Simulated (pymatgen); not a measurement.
# Which form of CuSe₂?

CuSe₂ is shown here in two structures: orthorhombic Pnnm with a = 5.025 Å, b = 6.194 Å and c = 3.745 Å, and cubic Pa3̄ with a = 6.116 Å. Both X-ray powder patterns were calculated from the crystal structure from 0° to 55° for Cu Kα radiation (1.5418 Å) (kinematic theory, neutral, spherical atoms, the atoms at rest). Lines under 2 % of the strongest are left out.

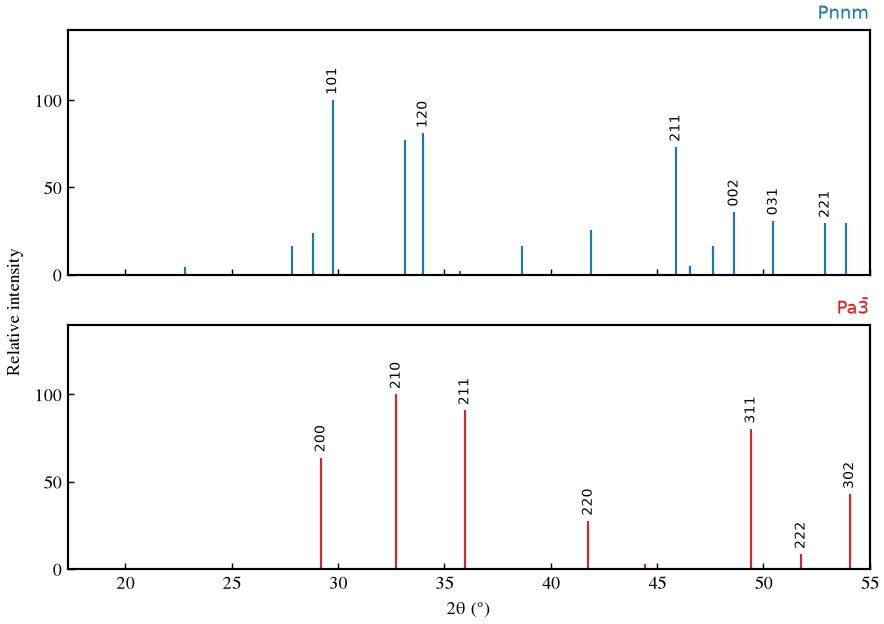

A line at 34.00° (81 %) points to Pnnm: Pa3̄ has none within 0.6° of it. A line at 49.42° (80 %) points to Pa3̄: Pnnm has none within 0.6° of it. The Pnnm form takes 19.4 Å³ an atom, the Pa3̄ form 19.1 Å³. The simulation doesn't tell which of the two is stable.

Wall times of the underlying runs (pymatgen, X-ray powder pattern, CuSe2): 2 runs, 1.4 s each, on 1 thread of Arm Neoverse V1, shared host.
